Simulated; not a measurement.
# Neighbours in Cu₃Pd, shell by shell

Cu₃Pd (space group Pm3̄m, No. 221), with a = 3.658 Å. Cell and atoms were relaxed with PBE with D3(BJ) dispersion.

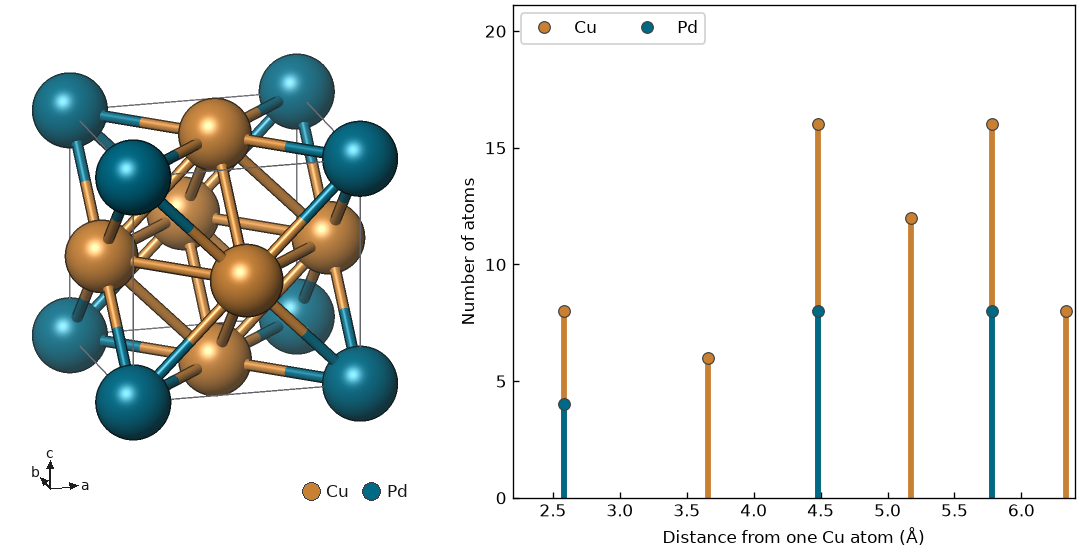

Counting outward from one Cu, the atoms come in shells: 8 Cu at 2.59 Å, 4 Pd at 2.59 Å, 6 Cu at 3.66 Å and 16 Cu at 4.48 Å. A pair distribution function has its peaks at these distances, each broadened by the atoms' motion. The nearest atoms are Cu themselves.

```
distance (Å)  element  atoms
       2.587       Cu      8
       2.587       Pd      4
       3.658       Cu      6
       4.480       Cu     16
       4.480       Pd      8
       5.173       Cu     12
       5.784       Cu     16
       5.784       Pd      8
       6.336       Cu      8
```

Measured cost: 11 s on 4 threads of Arm Neoverse V1, shared host (cell relaxation, PBE+D3(BJ), Cu3Pd, 4 atoms, k-mesh 10×10×10, cutoff 420 eV).
